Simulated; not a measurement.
## Geometry relaxation, with input and output: GeH$_{4}$S

System: GeH$_{4}$S.
Method: RKS PBE0-D4/def2-TZVP.

Figures and captions count atoms from 1; the log counts them from 0 in places.

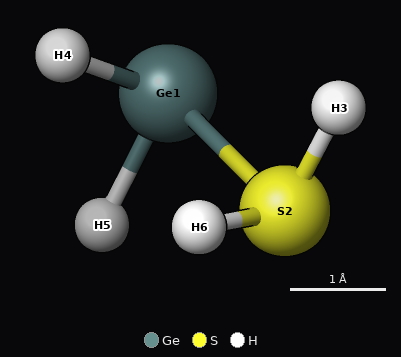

Figure 1. The input geometry (ball-and-stick view, seen at a tilt; atoms are numbered from 1 in the order of the input). Sticks mark near contacts. Bond lengths as drawn: Ge–H 1.59 Å, Ge–S 2.50 Å and H–S 1.34 to 1.36 Å.

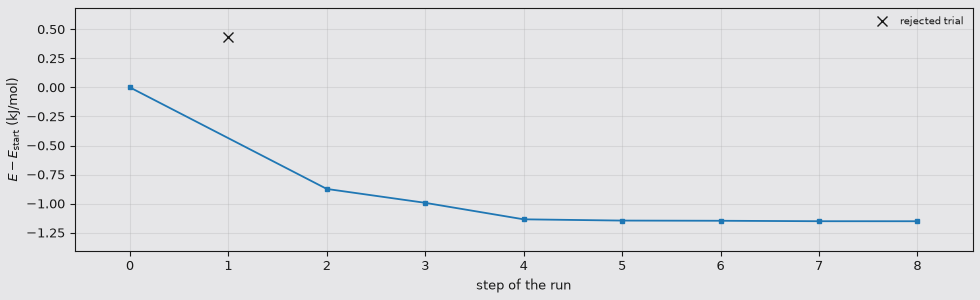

Figure 2. Progress of the relaxation, step by step (the first geometry is step 0 here and step 1 in the log).

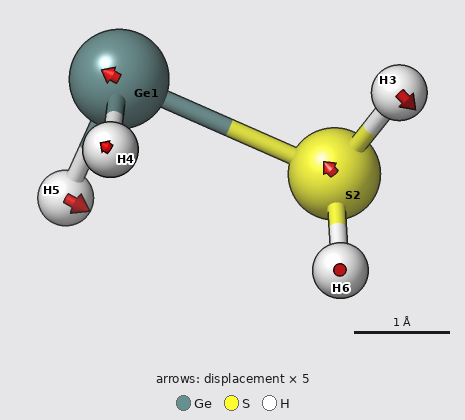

Figure 3. The starting structure with the displacements as red arrows, magnified 5 times (ball-and-stick view, seen at a tilt). The two geometries are laid on each other by the best rigid fit. The largest move after the best rigid fit is that of H5, 0.061 Å. Largest moves by element: H 0.061 Å, Ge 0.045 Å, S 0.037 Å. Among the contacts that change: S2–H3 1.359 → 1.344 Å, Ge1–S2 2.499 → 2.510 Å. Among the angles that change: Ge1–S2–H3 97.1° → 101.0°, S2–Ge1–H5 86.5° → 83.1°. After 8 geometry steps the energy has fallen by 1.15 kJ/mol. Largest force component: 0.37 eV/Å at the start, 0.003 eV/Å at the end. The line search rejected the trial step at point 1 (counted from 0) and went back. (Atoms are counted from 1 in the order of the input.)

The input and output of the run follow.

## Input file
```yaml
crystal:
  periodic: [false, false, false]
  atoms:
    - {symbol: Ge, position_ang: [-1.505674, -1.231307, 0.318109]}
    - {symbol: S, position_ang: [0.973545, -1.542860, 0.364089]}
    - {symbol: H, position_ang: [1.307358, -0.296002, -0.062229]}
    - {symbol: H, position_ang: [-1.410205, -0.434889, 1.693493]}
    - {symbol: H, position_ang: [-1.597432, -2.642623, 1.037890]}
    - {symbol: H, position_ang: [1.327486, -1.296853, 1.637185]}
basis:
  gaussian: {orbitals: def2-TZVP}
hamiltonian: {xc: pbe0, dispersion: d4}
relax: {f_tol: 0.005, max_steps: 200}
```

Launched with:
```bash
dft run in.yaml --threads 8 --pin off --events-out ev --progress --plain --max-ram 19148MiB
```

## Log
```
Functional definition: PBE0
  name "PBE0"
  cite "Adamo & Barone, J. Chem. Phys. 110, 6158 (1999) doi:10.1063/1.478522"
  cite "Perdew, Burke & Ernzerhof, Phys. Rev. Lett. 77, 3865 (1996) doi:10.1103/PhysRevLett.77.3865"
  parent pbe
  parameter a = 0.25
  parameter kappa = 0.804
  parameter beta = 0.06672455060314922
  exchange = (1 - a)*pbe_x(kappa = kappa, mu = beta*pi^2/3) + a*exact_x
  correlation = pbe_c(beta = beta)
848 factors; their error is unknown
mean field evaluation 1: about -67406.1580 eV, gradient 1.5e1 eV
mean field evaluation 2: about -67406.5844 eV, gradient 1.0e1 eV
mean field evaluation 4: about -67406.7784 eV, gradient 5.3e-1 eV
mean field evaluation 8: about -67407.0724 eV, gradient 1.3e-1 eV
mean field evaluation 16: about -67407.0724 eV, gradient 1.3e-5 eV
mean field -67407.07243154 eV, -2477.1642217044 hartree, gradient 1.3e-5 eV, S^2 0.000000; 0 other end points of the search recorded, 0 dependent functions left out
the calculation of the forces begins
reference -67407.07245497 eV, -2477.1642225654 hartree; 26, 26 occupied and 83, 83 virtual orbitals, 848 factors
relax step   1: F+E_penalty+E_count = -67407.16009521 eV  Δ(F+E_penalty+E_count) = +0.000e0 eV  max|allowed force component| = 3.720e-1 eV/Å  Δτ_max = 0.0000 Å  (26 SCF iters, accepted)
these checks for a lower state are left out or cut short: starts, cluster_reference, orbital_swaps, neighbouring_geometries, increment
848 factors; their error is unknown
mean field -67407.06836938 eV, -2477.1640724228 hartree, gradient 1.7e-5 eV, S^2 0.000000; 0 other end points of the search recorded, 0 dependent functions left out
the calculation of the forces begins
reference -67407.06839274 eV, -2477.1640732813 hartree; 26, 26 occupied and 83, 83 virtual orbitals, 848 factors
relax step   2: F+E_penalty+E_count = -67407.15559887 eV  Δ(F+E_penalty+E_count) = +4.496e-3 eV  max|allowed force component| = 2.614e-1 eV/Å  Δτ_max = 0.1039 Å  (27 SCF iters, rejected (line search))
these checks for a lower state are left out or cut short: starts, cluster_reference, orbital_swaps, neighbouring_geometries, increment
848 factors; their error is unknown
mean field -67407.08175466 eV, -2477.1645643226 hartree, gradient 9.4e-6 eV, S^2 0.000000; 0 other end points of the search recorded, 0 dependent functions left out
the calculation of the forces begins
reference -67407.08177808 eV, -2477.1645651835 hartree; 26, 26 occupied and 83, 83 virtual orbitals, 848 factors
relax step   3: F+E_penalty+E_count = -67407.16915050 eV  Δ(F+E_penalty+E_count) = -9.055e-3 eV  max|allowed force component| = 2.275e-1 eV/Å  Δτ_max = 0.0506 Å  (27 SCF iters, accepted)
these checks for a lower state are left out or cut short: starts, cluster_reference, orbital_swaps, neighbouring_geometries, increment
848 factors; their error is unknown
mean field evaluation 32: about -67406.7880 eV, gradient 7.6e-3 eV
mean field -67407.08266897 eV, -2477.1645979231 hartree, gradient 8.2e-6 eV, S^2 0.000000; 0 other end points of the search recorded, 0 dependent functions left out
the calculation of the forces begins
reference -67407.08269231 eV, -2477.1645987809 hartree; 26, 26 occupied and 83, 83 virtual orbitals, 848 factors
relax step   4: F+E_penalty+E_count = -67407.17038915 eV  Δ(F+E_penalty+E_count) = -1.239e-3 eV  max|allowed force component| = 7.111e-2 eV/Å  Δτ_max = 0.0476 Å  (28 SCF iters, accepted)
these checks for a lower state are left out or cut short: starts, cluster_reference, orbital_swaps, neighbouring_geometries, increment
848 factors; their error is unknown
mean field -67407.08428945 eV, -2477.1646574747 hartree, gradient 7.5e-6 eV, S^2 0.000000; 0 other end points of the search recorded, 0 dependent functions left out
the calculation of the forces begins
reference -67407.08431286 eV, -2477.1646583347 hartree; 26, 26 occupied and 83, 83 virtual orbitals, 848 factors
relax step   5: F+E_penalty+E_count = -67407.17185984 eV  Δ(F+E_penalty+E_count) = -1.471e-3 eV  max|allowed force component| = 3.184e-2 eV/Å  Δτ_max = 0.0323 Å  (28 SCF iters, accepted)
these checks for a lower state are left out or cut short: starts, cluster_reference, orbital_swaps, neighbouring_geometries, increment
848 factors; their error is unknown
mean field -67407.08437793 eV, -2477.1646607262 hartree, gradient 7.4e-6 eV, S^2 0.000000; 0 other end points of the search recorded, 0 dependent functions left out
the calculation of the forces begins
reference -67407.08440133 eV, -2477.1646615860 hartree; 26, 26 occupied and 83, 83 virtual orbitals, 848 factors
relax step   6: F+E_penalty+E_count = -67407.17197202 eV  Δ(F+E_penalty+E_count) = -1.122e-4 eV  max|allowed force component| = 2.457e-2 eV/Å  Δτ_max = 0.0070 Å  (28 SCF iters, accepted)
these checks for a lower state are left out or cut short: starts, cluster_reference, orbital_swaps, neighbouring_geometries, increment
848 factors; their error is unknown
mean field -67407.08441519 eV, -2477.1646620956 hartree, gradient 7.3e-6 eV, S^2 0.000000; 0 other end points of the search recorded, 0 dependent functions left out
the calculation of the forces begins
reference -67407.08443859 eV, -2477.1646629555 hartree; 26, 26 occupied and 83, 83 virtual orbitals, 848 factors
relax step   7: F+E_penalty+E_count = -67407.17198908 eV  Δ(F+E_penalty+E_count) = -1.705e-5 eV  max|allowed force component| = 2.463e-2 eV/Å  Δτ_max = 0.0048 Å  (29 SCF iters, accepted)
these checks for a lower state are left out or cut short: starts, cluster_reference, orbital_swaps, neighbouring_geometries, increment
848 factors; their error is unknown
mean field -67407.08445376 eV, -2477.1646635127 hartree, gradient 6.3e-5 eV, S^2 0.000000; 0 other end points of the search recorded, 0 dependent functions left out
the calculation of the forces begins
reference -67407.08447716 eV, -2477.1646643726 hartree; 26, 26 occupied and 83, 83 virtual orbitals, 848 factors
relax step   8: F+E_penalty+E_count = -67407.17202907 eV  Δ(F+E_penalty+E_count) = -3.999e-5 eV  max|allowed force component| = 5.815e-3 eV/Å  Δτ_max = 0.0025 Å  (20 SCF iters, accepted)
these checks for a lower state are left out or cut short: starts, cluster_reference, orbital_swaps, neighbouring_geometries, increment
848 factors; their error is unknown
mean field evaluation 64: about -67407.0844 eV, gradient 1.0e-1 eV
mean field -67407.08444973 eV, -2477.1646633648 hartree, gradient 1.8e-5 eV, S^2 0.000000; 0 other end points of the search recorded, 0 dependent functions left out
the calculation of the forces begins
reference -67407.08447313 eV, -2477.1646642248 hartree; 26, 26 occupied and 83, 83 virtual orbitals, 848 factors
relax step   9: F+E_penalty+E_count = -67407.17203122 eV  Δ(F+E_penalty+E_count) = -2.148e-6 eV  max|allowed force component| = 3.020e-3 eV/Å  Δτ_max = 0.0025 Å  (21 SCF iters, accepted)
848 factors; their error is unknown
mean field -67407.08444973 eV, -2477.1646633648 hartree, gradient 1.8e-5 eV, S^2 0.000000; 1 other end points of the search recorded, 0 dependent functions left out
the calculation of the forces begins
reference -67407.08447313 eV, -2477.1646642248 hartree; 26, 26 occupied and 83, 83 virtual orbitals, 848 factors
Total energy: -67407.17205462 eV, -2477.1678827850 hartree
Atom 0 at    -1.549771    -1.225924     0.313777 Å, force    -0.001728    -0.001196     0.003020 eV/Å
Atom 1 at     0.941678    -1.527547     0.352457 Å, force     0.000447     0.000266     0.000656 eV/Å
Atom 2 at     1.353864    -0.311171    -0.043754 Å, force     0.001109     0.000588    -0.000173 eV/Å
Atom 3 at    -1.436937    -0.428875     1.688784 Å, force     0.000505    -0.000375    -0.002043 eV/Å
Atom 4 at    -1.538310    -2.637544     1.053468 Å, force    -0.000468     0.000859    -0.001202 eV/Å
Atom 5 at     1.324553    -1.313474     1.623804 Å, force     0.000135    -0.000140    -0.000259 eV/Å
Dipole moment:     0.683579     0.158209     0.083000 e Å
```

## Trajectory as extended XYZ (Å, eV, eV/Å), 9 frames, from step=1 to step=9
```
6
Properties=species:S:1:pos:R:3:forces:R:3 step=1 energy=-67407.16009
Ge   -1.5057   -1.2313    0.3181   -0.1774   0.0805  -0.1248
S     0.9735   -1.5429    0.3641    0.0387   0.3130  -0.1312
H     1.3074   -0.2960   -0.0622   -0.0331  -0.3720   0.1899
H    -1.4102   -0.4349    1.6935    0.0310  -0.0202   0.0159
H    -1.5974   -2.6426    1.0379    0.0764  -0.0498   0.0532
H     1.3275   -1.2969    1.6372    0.0643   0.0486  -0.0031
6
Properties=species:S:1:pos:R:3:forces:R:3 step=2 energy=-67407.15560 accepted=F
Ge   -1.5713   -1.2255    0.2964    0.1747  -0.0073   0.2011
S     0.9185   -1.5221    0.3935    0.2614   0.2450  -0.0607
H     1.3422   -0.3151   -0.0474   -0.0808  -0.2243   0.0409
H    -1.4450   -0.4466    1.6802   -0.1119   0.0406  -0.0254
H    -1.5802   -2.6362    1.0383   -0.0285  -0.0060  -0.0313
H     1.4310   -1.2990    1.6275   -0.2149  -0.0479  -0.1246
6
Properties=species:S:1:pos:R:3:forces:R:3 step=3 energy=-67407.16915
Ge   -1.5439   -1.2253    0.3102    0.0057   0.0005   0.0319
S     0.9429   -1.5318    0.3713    0.1129   0.2275  -0.0209
H     1.3398   -0.3100   -0.0521   -0.0553  -0.2136   0.0640
H    -1.4453   -0.4367    1.6900   -0.0132   0.0076  -0.0031
H    -1.5756   -2.6400    1.0414    0.0172   0.0004  -0.0035
H     1.3771   -1.3007    1.6278   -0.0673  -0.0223  -0.0684
6
Properties=species:S:1:pos:R:3:forces:R:3 step=4 energy=-67407.17039
Ge   -1.5458   -1.2287    0.3096    0.0053   0.0149   0.0097
S     0.9353   -1.5280    0.3624    0.0711   0.0397  -0.0385
H     1.3320   -0.3070   -0.0430    0.0029  -0.0601   0.0320
H    -1.4074   -0.4319    1.6804   -0.0520   0.0121   0.0184
H    -1.5496   -2.6390    1.0479   -0.0029  -0.0131   0.0139
H     1.3305   -1.3099    1.6311   -0.0244   0.0066  -0.0354
6
Properties=species:S:1:pos:R:3:forces:R:3 step=5 energy=-67407.17186
Ge   -1.5473   -1.2291    0.3140   -0.0318   0.0004  -0.0137
S     0.9397   -1.5245    0.3503    0.0247  -0.0081   0.0165
H     1.3553   -0.3071   -0.0399   -0.0121  -0.0031  -0.0025
H    -1.4389   -0.4260    1.6846    0.0040   0.0023   0.0096
H    -1.5420   -2.6392    1.0580    0.0151   0.0112  -0.0055
H     1.3283   -1.3186    1.6216    0.0000  -0.0027  -0.0045
6
Properties=species:S:1:pos:R:3:forces:R:3 step=6 energy=-67407.17197
Ge   -1.5500   -1.2271    0.3137    0.0027  -0.0156  -0.0049
S     0.9442   -1.5277    0.3498   -0.0246  -0.0206  -0.0123
H     1.3511   -0.3084   -0.0396    0.0112   0.0214  -0.0079
H    -1.4348   -0.4259    1.6855    0.0024   0.0000   0.0066
H    -1.5367   -2.6379    1.0568   -0.0011   0.0116  -0.0034
H     1.3214   -1.3175    1.6224    0.0094   0.0033   0.0219
6
Properties=species:S:1:pos:R:3:forces:R:3 step=7 energy=-67407.17199
Ge   -1.5502   -1.2269    0.3138   -0.0006   0.0119  -0.0223
S     0.9423   -1.5272    0.3516   -0.0029  -0.0018   0.0014
H     1.3538   -0.3100   -0.0426    0.0002   0.0015  -0.0008
H    -1.4367   -0.4300    1.6872    0.0018   0.0129   0.0138
H    -1.5384   -2.6355    1.0551    0.0007  -0.0246   0.0076
H     1.3244   -1.3148    1.6234    0.0009   0.0002   0.0004
6
Properties=species:S:1:pos:R:3:forces:R:3 step=8 energy=-67407.17203
Ge   -1.5503   -1.2269    0.3138    0.0008   0.0003  -0.0058
S     0.9418   -1.5272    0.3517   -0.0015  -0.0009  -0.0005
H     1.3532   -0.3097   -0.0419    0.0006   0.0013  -0.0016
H    -1.4370   -0.4276    1.6869    0.0003   0.0012   0.0044
H    -1.5382   -2.6375    1.0549    0.0001  -0.0017   0.0017
H     1.3256   -1.3157    1.6232   -0.0003  -0.0002   0.0019
6
Properties=species:S:1:pos:R:3:forces:R:3 step=9 energy=-67407.17203
Ge   -1.5498   -1.2259    0.3138   -0.0017  -0.0012   0.0030
S     0.9417   -1.5275    0.3525    0.0004   0.0003   0.0007
H     1.3539   -0.3112   -0.0438    0.0011   0.0006  -0.0002
H    -1.4369   -0.4289    1.6888    0.0005  -0.0004  -0.0020
H    -1.5383   -2.6375    1.0535   -0.0005   0.0009  -0.0012
H     1.3246   -1.3135    1.6238    0.0001  -0.0001  -0.0003
```

## Key numbers

- outcome: converged
- total energy: −67407.1721 eV
- mean-field energy: −67407.0845 eV
- dispersion energy: −0.0876 eV
- SCF solution under orbital rotations: stable
- largest force (length of the vector) at the end: 0.004 eV/Å
- dipole moment: 3.39 D
- hardware: 8 threads of Intel Xeon @ 2.90GHz, 31 GiB of memory available, shared host
- wall time: 4.7 s (CPU time 27 s)
- peak memory: 0.48 GiB
